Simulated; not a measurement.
# Relaxation around Zn on the Al site in Al₂O₃

Zn on the Al site in Al₂O₃, a crystal with space group R3̄c: charge state +1, in a supercell of 80 atoms. The atoms were relaxed with PBEsol.

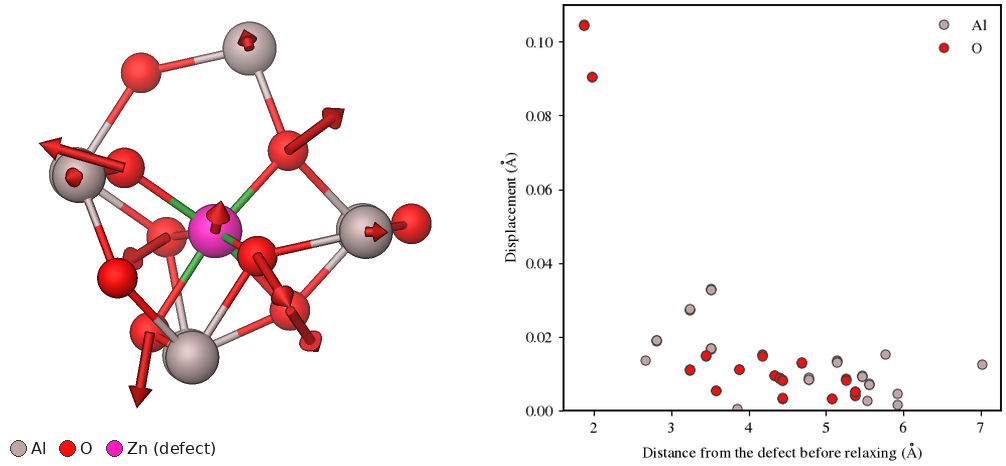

Left: the surroundings of the defect before relaxing, with arrows 14 times as long as the displacements. Right: how far each other atom moves.

The nearest neighbours of the Zn atom are six O. Their distance from it grows from 1.92 to 2.01 Å on average. The largest displacement of another atom is 0.10 Å; beyond 4.8 Å, half the shortest distance between a defect and its periodic image, no atom moves by more than 0.02 Å.

The run (relaxation of atoms, PBEsol, Al31ZnO48, 80 atoms, charge +1, k-mesh 1×1×1, cutoff 420 eV) took 51 s on 4 threads of Arm Neoverse V2, shared host.
